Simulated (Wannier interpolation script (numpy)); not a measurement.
# Spin Hall conductivity of AgPt

AgPt in the trigonal space group R3̄m, with a = 2.795 Å and c = 14.239 Å. Bands with spin–orbit coupling from PBE in the unnamed code were turned into Wannier functions on 6 × 6 × 6 k-points and interpolated to 42 × 42 × 42 for the sum, with Fermi occupations at 100 K. Here σ^z_xy means spin along z carried along x by a field along y, in units of (ħ/e) S/cm; papers that use ħ/2e print twice the number. Here x lies along a and z along c.

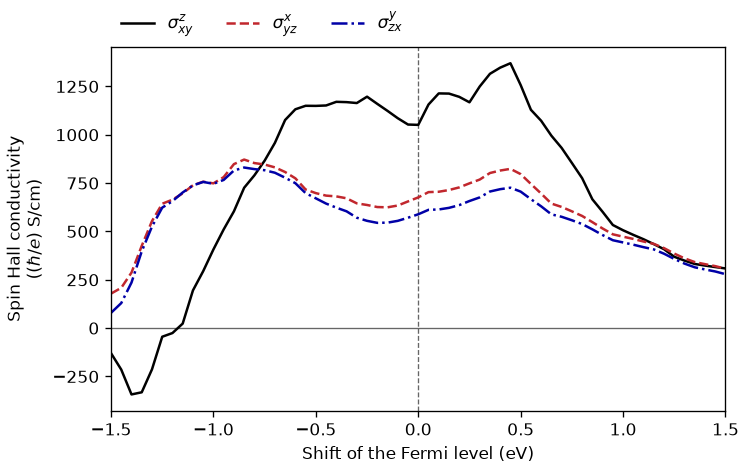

The component σ^z_xy of the neutral crystal, at zero shift, is 1050 (ħ/e) S/cm. Within 0.1 eV to either side it lies between 1050 and 1210 (ħ/e) S/cm. σ^z_xy changes sign at about −1.15 eV. σ^z_xy lies farthest from zero at +0.45 eV, with 1370 (ħ/e) S/cm. Other potentials or Wannier functions can move such values by a tenth or more. Small kinks in the curve can come from the finite mesh. The other components shown are σ^x_yz = 676 and σ^y_zx = 589 (ħ/e) S/cm at the Fermi level, so the response depends on how spin and current lie to the crystal axes. Moving along the axis means filling or emptying the same bands, so it only hints at what an alloy would do. What impurities add to the effect isn't part of this sum. The run says nothing on whether this crystal structure is the stable one.

Unless a measurement is named, the values are calculated.

Measured cost: 67 s on 2 threads of Arm Neoverse V1, shared host (Wannier interpolation script, sums over meshes up to 42×42×42, PBE, spin-orbit, AgPt, 2 atoms, k-mesh 6×6×6, cutoff 420 eV). The earlier runs whose files it reads are not counted.
